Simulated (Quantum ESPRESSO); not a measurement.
# Near-edge structure at the Cl K edge of RbCl (Pm-3m)

Aim: the near-edge shape at the Cl K edge of RbCl (Pm-3m), and what the core hole does to it.

Main program and level: Quantum ESPRESSO 7.5; X-ray absorption near-edge structure, plane-wave PAW LDA, one-electron final states by a Lanczos continued fraction.

### Step 1. Set-up

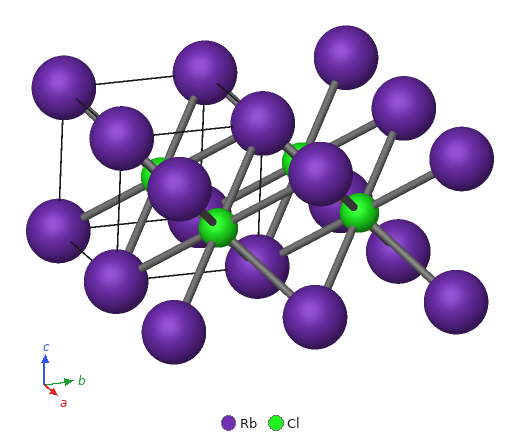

The starting structure, seen slightly off an axis (rubidium purple, chlorine green). 2×2×1 cells are drawn. Some periodic images of atoms are drawn too.

As a file:

```cif
data_structure
_symmetry_space_group_name_H-M 'P 1'
_symmetry_Int_Tables_number 1
_cell_length_a 3.7400
_cell_length_b 3.7400
_cell_length_c 3.7400
_cell_angle_alpha 90.000
_cell_angle_beta 90.000
_cell_angle_gamma 90.000
_cell_volume 52.31
loop_
_atom_site_label
_atom_site_type_symbol
_atom_site_fract_x
_atom_site_fract_y
_atom_site_fract_z
_atom_site_occupancy
Rb1 Rb 0.00000 0.00000 0.00000 1
Cl2 Cl 0.50000 0.50000 0.50000 1
```

### Step 2. Ground state of the crystal

The ground state comes first: it tells whether the system has a gap, which decides how the excited electron is treated.

The PAW data sets are made with ld1.x, with reconstruction data.

The input, scf.in:

```
&control
   calculation='scf', prefix='x', pseudo_dir='../pp', outdir='tmp', tprnfor=.true.
/
&system
   ibrav=0, nat=2, ntyp=2, nbnd=12
   ecutwfc=51, ecutrho=290
   occupations='smearing', smearing='mv', degauss=0.015
/
&electrons
   conv_thr=2.0e-08, electron_maxstep=120
   mixing_beta=0.5
/
ATOMIC_SPECIES
Rb 1.0 Rb.lda-spn-kjpaw.UPF
Cl3 1.0 Cl.lda-nl-kjpaw.UPF
CELL_PARAMETERS angstrom
  3.74000000 0.00000000 0.00000000
  0.00000000 3.74000000 0.00000000
  0.00000000 0.00000000 3.74000000
ATOMIC_POSITIONS crystal
Rb   0.00000000 0.00000000 0.00000000
Cl3  0.50000000 0.50000000 0.50000000
K_POINTS automatic
7 7 7 0 0 0
```

Run with:

```
> OMP_NUM_THREADS=1 mpirun --oversubscribe --bind-to none -np 4 pw.x -nk 4 -in scf.in > scf.out
```

Output:

```text
     [... banner and references ...]
using ibrav=0 with symmetry is DISCOURAGED, use correct ibrav instead

     G-vector sticks info
     --------------------

     Using Slab Decomposition

     bravais-lattice index     =            0
     lattice parameter (alat)  =       7.0676  a.u.
     unit-cell volume          =     353.0298 (a.u.)^3
     number of atoms/cell      =            2
     number of atomic types    =            2
     number of electrons       =        16.00
     number of Kohn-Sham states=           12
     kinetic-energy cutoff     =      51.0000  Ry
     charge density cutoff     =     290.0000  Ry
     scf convergence threshold =      2.0E-08
     mixing beta               =       0.5000
     number of iterations used =            8  plain     mixing
     Exchange-correlation= SLA  PZ   NOGX NOGC
                           (   1   1   0   0   0   0   0)

     celldm(1)=   7.067576  celldm(2)=   0.000000  celldm(3)=   0.000000
     celldm(4)=   0.000000  celldm(5)=   0.000000  celldm(6)=   0.000000

     crystal axes: (cart. coord. in units of alat)
               a(1) = (   1.000000   0.000000   0.000000 )
               a(2) = (   0.000000   1.000000   0.000000 )
               a(3) = (   0.000000   0.000000   1.000000 )

     reciprocal axes: (cart. coord. in units 2 pi/alat)
               b(1) = (  1.000000  0.000000  0.000000 )
               b(2) = (  0.000000  1.000000  0.000000 )
               b(3) = (  0.000000  0.000000  1.000000 )

     PseudoPot. #1 for Rb:     Pseudo is Projector augmented-wave + core cor, Zval =  9.0

     PseudoPot. #2 for Cl:     Pseudo is Projector augmented-wave + core cor, Zval =  7.0

     atomic species   valence    mass     pseudopotential
     Rb                9.00     1.00000     Rb( 1.00)
     Cl3               7.00     1.00000     Cl( 1.00)

     48 Sym. Ops., with inversion, found

   Cartesian axes

     site n.     atom                  positions (alat units)
         1        Rb     tau(   1) = (   0.0000000   0.0000000   0.0000000  )
         2        Cl3    tau(   2) = (   0.5000000   0.5000000   0.5000000  )

     number of k points=    20  Marzari-Vanderbilt smearing, width (Ry)=  0.0150
                       cart. coord. in units 2pi/alat
        k(    1) = (   0.0000000   0.0000000   0.0000000), wk =   0.0058309
        k(    2) = (   0.0000000   0.0000000   0.1428571), wk =   0.0349854
        k(    3) = (   0.0000000   0.0000000   0.2857143), wk =   0.0349854
        k(    4) = (   0.0000000   0.0000000   0.4285714), wk =   0.0349854
        k(    5) = (   0.0000000   0.1428571   0.1428571), wk =   0.0699708
[...]
k(   18) = (   0.2857143   0.2857143   0.4285714), wk =   0.1399417
        k(   19) = (   0.2857143   0.4285714   0.4285714), wk =   0.1399417
        k(   20) = (   0.4285714   0.4285714   0.4285714), wk =   0.0466472

     Dense  grid:    29423 G-vectors     FFT dimensions: (  40,  40,  40)

     Smooth grid:    17365 G-vectors     FFT dimensions: (  36,  36,  36)

     Initial potential from superposition of free atoms

     starting charge      15.9817, renormalised to      16.0000
     Starting wfcs are   12 randomized atomic wfcs
     Checking if some PAW data can be deallocated...

     per-process dynamical memory:    29.0 Mb

     Self-consistent Calculation

     iteration #  1     ecut=    51.00 Ry     beta= 0.50
     Davidson diagonalization with overlap
     ethr =  1.00E-02,  avg # of iterations =  6.7

     Threshold (ethr) on eigenvalues was too large:
     Diagonalizing with lowered threshold

     Davidson diagonalization with overlap
     ethr =  3.67E-04,  avg # of iterations =  3.1

     total energy              =    -309.61075910 Ry
     estimated scf accuracy    <       0.05731515 Ry

     iteration #  2     ecut=    51.00 Ry     beta= 0.50
     Davidson diagonalization with overlap
     ethr =  3.58E-04,  avg # of iterations =  2.5

     total energy              =    -309.62446572 Ry
     estimated scf accuracy    <       0.00341353 Ry

     iteration #  3     ecut=    51.00 Ry     beta= 0.50
     Davidson diagonalization with overlap
     ethr =  2.13E-05,  avg # of iterations =  4.9

     total energy              =    -309.62459668 Ry
     estimated scf accuracy    <       0.00059060 Ry

     iteration #  4     ecut=    51.00 Ry     beta= 0.50
     Davidson diagonalization with overlap
     ethr =  3.69E-06,  avg # of iterations =  2.9

     total energy              =    -309.62463533 Ry
     estimated scf accuracy    <       0.00001680 Ry

     iteration #  5     ecut=    51.00 Ry     beta= 0.50
     Davidson diagonalization with overlap
     ethr =  1.05E-07,  avg # of iterations =  2.1

     total energy              =    -309.62464078 Ry
     estimated scf accuracy    <       0.00000147 Ry

     iteration #  6     ecut=    51.00 Ry     beta= 0.50
     Davidson diagonalization with overlap
     ethr =  9.18E-09,  avg # of iterations =  2.0

     total energy              =    -309.62464119 Ry
     estimated scf accuracy    <       0.00000022 Ry

     iteration #  7     ecut=    51.00 Ry     beta= 0.50
     Davidson diagonalization with overlap
     ethr =  1.40E-09,  avg # of iterations =  2.0

     End of self-consistent calculation

          k = 0.0000 0.0000 0.0000 (  2109 PWs)   bands (ev):

   -20.4902  -8.8032  -4.3379  -4.3379  -4.3379   3.7123   3.7123   3.7123
     9.0732   9.5370   9.5370  15.1217

          k = 0.0000 0.0000 0.1429 (  2156 PWs)   bands (ev):

   -20.4769  -8.8192  -4.3992  -4.3140  -4.3140   3.2514   3.6706   3.6706
     9.6588   9.7246  10.1309  14.9756

          k = 0.0000 0.0000 0.2857 (  2172 PWs)   bands (ev):

   -20.4467  -8.8615  -4.5111  -4.2592  -4.2592   2.4204   3.5736   3.5736
    10.2623  10.9598  11.5082  14.8264

          k = 0.0000 0.0000 0.4286 (  2144 PWs)   bands (ev):

   -20.4222  -8.9018  -4.5758  -4.2142  -4.2142   1.8654   3.4925   3.4925
    10.9731  12.2470  12.6282  13.5710

          k = 0.0000 0.1429 0.1429 (  2165 PWs)   bands (ev):

   -20.4639  -8.8200  -4.4877  -4.3030  -4.2916   3.0833   3.4756   3.6469
    10.0608  10.1214  10.4969  14.6391

[...]
k = 0.2857 0.2857 0.4286 (  2180 PWs)   bands (ev):

   -20.3475  -8.5357  -4.8742  -4.6857  -4.6150   2.4771   2.5989   3.0374
    11.7823  12.2229  12.5482  13.6858

          k = 0.2857 0.4286 0.4286 (  2183 PWs)   bands (ev):

   -20.3270  -8.4400  -4.9048  -4.8898  -4.5921   2.3960   2.4311   2.7552
    11.8139  12.5034  12.9652  13.3617

          k = 0.4286 0.4286 0.4286 (  2209 PWs)   bands (ev):

   -20.3071  -8.3660  -4.8409  -4.8212  -4.8212   2.1936   2.1936   2.3141
    12.8688  13.4571  13.4571  14.3157

     the Fermi energy is     7.2392 ev

!    total energy              =    -309.62464124 Ry
     total all-electron energy =     -6876.050729 Ry
     estimated scf accuracy    <          2.4E-09 Ry
     smearing contrib. (-TS)   =      -0.00000000 Ry
     internal energy E=F+TS    =    -309.62464124 Ry

     The total energy is F=E-TS. E is the sum of the following terms:
     one-electron contribution =      -6.49589574 Ry
     hartree contribution      =      11.29418054 Ry
     xc contribution           =     -26.22792601 Ry
     ewald contribution        =     -66.48568393 Ry
     one-center paw contrib.   =    -221.70931610 Ry

     convergence has been achieved in   7 iterations

     Forces acting on atoms (cartesian axes, Ry/au):

     atom    1 type  1   force =     0.00000000    0.00000000    0.00000000
     atom    2 type  2   force =     0.00000000    0.00000000    0.00000000

     Total force =     0.000000     Total SCF correction =     0.000000

     XML data file, charge density, pseudopotentials, collected wavefunctions

=------------------------------------------------------------------------------=
   JOB DONE.
=------------------------------------------------------------------------------=
```

Wall time 2.5 s (4 MPI ranks of AMD EPYC 9R45, shared host); peak memory 0.09 GiB; 9.2 s of CPU time.

Absorbing atoms carry a label of their own (element plus a letter or digit), as the spectrum program needs them as separate species.

The mesh shows a gap of 5.33 eV, so the hole is first treated in a charged cell, without the excited electron.

### Step 3. Spectrum without a core hole, Cl atom 2

This cheap baseline ignores the attraction of the hole: it shows the absorber's empty states as they are in the ground state.

The absorber has 8 Rb at 3.24 Å (cubic, site symmetry m-3m).

The input, xspectra.in:

```
&input_xspectra
   calculation='xanes_dipole', edge='K'
   prefix='x', outdir='tmp', xiabs=2, xe0=6.408
   xonly_plot=.false., x_save_file='xanes.sav'
   xniter=3000, xcheck_conv=20, xerror=0.005
   xcoordcrys=.false., xepsilon(1)=1, xepsilon(2)=0, xepsilon(3)=0
/
&plot
   xnepoint=413, xemin=-10, xemax=45, terminator=.true., cut_occ_states=.true.
   xgamma=0.4
/
&pseudos
   filecore='../Cl.wfc'
/
&cut_occ
   cut_desmooth=0.1, cut_stepl=0.05, cut_stepu=0.05, cut_ierror=1e-5
/
6 6 6 0 0 0
```

Run with:

```
> OMP_NUM_THREADS=1 mpirun --oversubscribe --bind-to none -np 4 xspectra.x -nk 4 -in xspectra.in > xspectra.out
```

Output:

```text
     [... banner and references ...]
Reading input_file

     calculation: xanes_dipole

     xepsilon  [cartesian coordinates]:   1.000000   0.000000   0.000000

     xonly_plot: FALSE
        => complete calculation: Lanczos + spectrum plot

     filecore (core-wavefunction file): ../Cl.wfc

     main plot parameters:
        cut_occ_states: TRUE
        gamma_mode:  constant
        -> using xgamma [eV]:  0.40
        xemin [eV]: -10.00
        xemax [eV]:  45.00
        xnepoint:  413
        xe0 [eV]:   6.408000 (energy zero read in input file)

[...]
Results of STEP 1 successfully written in x_save_file
     x_save_file name:
     ->  xanes.sav
     x_save_file version:  2

     ... End STEP 1 ...

     ... Begin STEP 2 ...

     The spectrum is calculated using the following parameters:
        xe0 [eV]:    6.4080
        the occupied states are elimintate from the spectrum
        xemin [eV]: -10.00
        xemax [eV]:  45.00
        xnepoint:  413
        constant broadening parameter [eV]:    0.400
        Core level energy [eV]:  -2822.
         (from electron binding energy of neutral atoms in X-ray data booklet)

     Cross-section successfully written in xanes.dat

     ... End STEP 2 ...

                                END JOB XSpectra
```

Elapsed: 6.5 s, on 4 MPI ranks; peak memory 0.08 GiB.

The Cl K spectrum, Cl atom 2, no core hole (energy from the lowest empty level; intensity scaled to a mean of 1 over the first 20 eV; the points at xe0, where the cut of filled states can leave a spike, are interpolated):

| E (eV) | intensity |
| --- | --- |
| -2.0 | 0.04 |
| -0.5 | 0.08 |
| 1.0 | 0.34 |
| 2.5 | 1.02 |
| 4.0 | 1.42 |
| 5.5 | 2.48 |
| 7.0 | 1.00 |
| 8.5 | 0.54 |
| 10.0 | 0.95 |
| 11.5 | 0.71 |
| 13.0 | 0.72 |
| 14.5 | 0.89 |
| 16.0 | 0.95 |
| 17.5 | 0.95 |
| 19.0 | 1.31 |
| 20.5 | 1.05 |
| 22.0 | 0.93 |
| 23.5 | 0.63 |
| 25.0 | 0.87 |
| 26.5 | 1.24 |
| 28.0 | 0.87 |
| 29.5 | 0.89 |
| 31.0 | 0.93 |

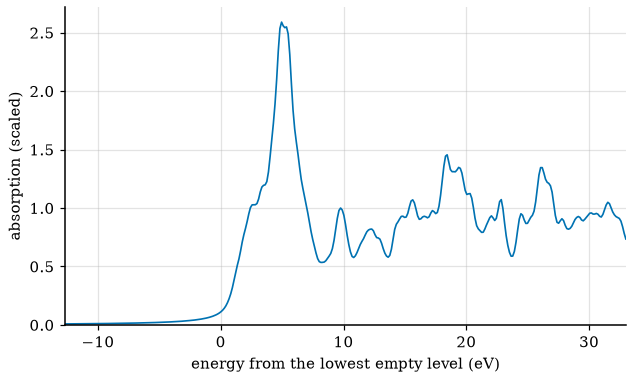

The Cl K edge, Cl atom 2, no core hole: main maxima at 5.0, 18.4 and 22.8 eV.

Main maxima below 24 eV (height): 5.0 eV (2.59), 9.8 eV (1.00), 12.3 eV (0.82), 15.6 eV (1.07), 18.4 eV (1.46) and 22.8 eV (1.07). A K edge sees empty p states on the absorber.

### Step 4. Another broadening

The final state's lifetime shortens with energy, so measured features broaden above the edge; the saved Lanczos coefficients are redrawn with a width that grows.

The input, xspectra_plot.in:

```
&input_xspectra
   calculation='xanes_dipole', edge='K'
   prefix='x', outdir='tmp', xiabs=2, xe0=6.408
   xonly_plot=.true., x_save_file='xanes.sav'
   xniter=3000, xcheck_conv=20, xerror=0.005
   xcoordcrys=.false., xepsilon(1)=1, xepsilon(2)=0, xepsilon(3)=0
/
&plot
   xnepoint=413, xemin=-10, xemax=45, terminator=.true., cut_occ_states=.true.
   gamma_mode='variable', gamma_energy(1)=4, gamma_energy(2)=25, gamma_value(1)=0.32, gamma_value(2)=2.5
/
&pseudos
   filecore='../Cl.wfc'
/
&cut_occ
   cut_desmooth=0.1, cut_stepl=0.05, cut_stepu=0.05, cut_ierror=1e-5
/
6 6 6 0 0 0
```

Run with:

```
> OMP_NUM_THREADS=1 xspectra.x -in xspectra_plot.in > xspectra_plot.out
```

Output:

```text
     [... banner and references ...]
Reading input_file
     -------------------------------------------------------------------------

     calculation: xanes_dipole

     xonly_plot: TRUE
        => only the spectrum plot

     main plot parameters:
        cut_occ_states: TRUE
        gamma_mode:  variable
        -> first, constant up to point ( 4.00, 0.32) [eV]
        -> then, linear up to point (25.00, 2.50) [eV]
        -> finally, constant up to xemax
        xemin [eV]: -10.00
        xemax [eV]:  45.00
        xnepoint:  413
[...]
xemin [eV]: -10.00
        xemax [eV]:  45.00
        xnepoint:  413
        energy-dependent broadening parameter:
         -> first, constant up to point ( 4.00, 0.32) [eV]
         -> then, linear up to point (25.00, 2.50) [eV]
         -> finally, constant up to xemax
        Core level energy [eV]:  -2822.
         (from electron binding energy of neutral atoms in X-ray data booklet)

     Cross-section successfully written in xanes.dat

     -------------------------------------------------------------------------
                                END JOB XSpectra
     -------------------------------------------------------------------------
[key lines of the parts left out:]
Fermi level [eV]:   3.7429
```

Elapsed: 1.8 s, on 1 MPI rank; peak memory 0.05 GiB.

With a Lorentzian half width 0.32 eV up to 4 eV, rising linearly to 2.5 eV at 25 eV (counted from xe0, 2.7 eV below the zero used here), the maxima are 5.1 eV (2.22), 9.8 eV (0.83) and 18.7 eV (1.07).

### Step 5. Supercell without a hole, the energy reference

The photon energy needs a difference of total energies, so the cell and mesh of the coming hole run are first run without a hole.

The input, scf.in:

```
&control
   calculation='scf', prefix='x', pseudo_dir='../pp', outdir='tmp', tprnfor=.true.
/
&system
   ibrav=0, nat=8, ntyp=2, nbnd=36
   ecutwfc=51, ecutrho=290
   occupations='fixed'
/
&electrons
   conv_thr=8.0e-08, electron_maxstep=120
   mixing_beta=0.5
/
ATOMIC_SPECIES
Rb 1.0 Rb.lda-spn-kjpaw.UPF
Cl 1.0 Cl.lda-nl-kjpaw.UPF
CELL_PARAMETERS angstrom
  3.74000000 3.74000000 3.74000000
  -3.74000000 3.74000000 -3.74000000
  -3.74000000 -3.74000000 3.74000000
ATOMIC_POSITIONS crystal
Rb   0.00000000 0.00000000 0.00000000
Rb   0.00000000 0.50000000 0.50000000
Rb   0.50000000 0.00000000 0.50000000
Rb   0.50000000 0.50000000 0.00000000
Cl   0.50000000 0.00000000 0.00000000
Cl   0.50000000 0.50000000 0.50000000
Cl   0.00000000 0.00000000 0.50000000
Cl   0.00000000 0.50000000 0.00000000
K_POINTS automatic
4 4 4 0 0 0
```

Run with:

```
> OMP_NUM_THREADS=1 mpirun --oversubscribe --bind-to none -np 4 pw.x -nk 4 -in scf.in > scf.out
```

Output:

```text
     [... banner and references ...]
[banner, memory and clock lines left out]
Found identity + (  0.0000 -0.5000 -0.5000) symmetry
     This is a supercell, fractional translations are disabled
     using ibrav=0 with symmetry is DISCOURAGED, use correct ibrav instead

     G-vector sticks info

     bravais-lattice index     =            0
     lattice parameter (alat)  =      12.2414  a.u.
     unit-cell volume          =    1412.1193 (a.u.)^3
     number of atoms/cell      =            8
[...]
Forces acting on atoms (cartesian axes, Ry/au):

     atom    1 type  1   force =     0.00000000   -0.00000000   -0.00000000
     atom    2 type  1   force =     0.00000000   -0.00000000   -0.00000000
     atom    3 type  1   force =     0.00000000    0.00000000    0.00000000
[...]
atom    7 type  2   force =     0.00000000   -0.00000000    0.00000000
     atom    8 type  2   force =    -0.00000000   -0.00000000    0.00000000

     Total force =     0.000000     Total SCF correction =     0.000000

     XML data file, charge density, pseudopotentials, collected wavefunctions
[key lines of the parts left out:]
!    total energy              =   -1238.49855981 Ry
convergence has been achieved in   8 iterations
```

The job ended after 8.3 s (4 MPI ranks; peak memory 0.25 GiB).

Reference energy: -374213.744 eV with the cores included.

(Part 1 of 4 ends here.)

[Banner, clock and machine lines of the logs are left out without a mark of their own.]

[Logs are printed without paths, hosts, clocks, repeated set-up lines and the standing remarks that a program may print on its own settings, such as how far it seeks lower states.]

[Hosts, paths, dates, database ids (printed as entryN), source tags and the programs' standing remarks are cut or masked in the printed files.]

[Lists of maxima count a maximum above −3 eV only where it reaches 4 % of the highest in the window and stands out from its surroundings by 2 % of it (1.5 % where it reaches 55 %); shoulders and weaker maxima are passed over, and of the rest the first, up to two pre-edge ones and the few strongest are named.]
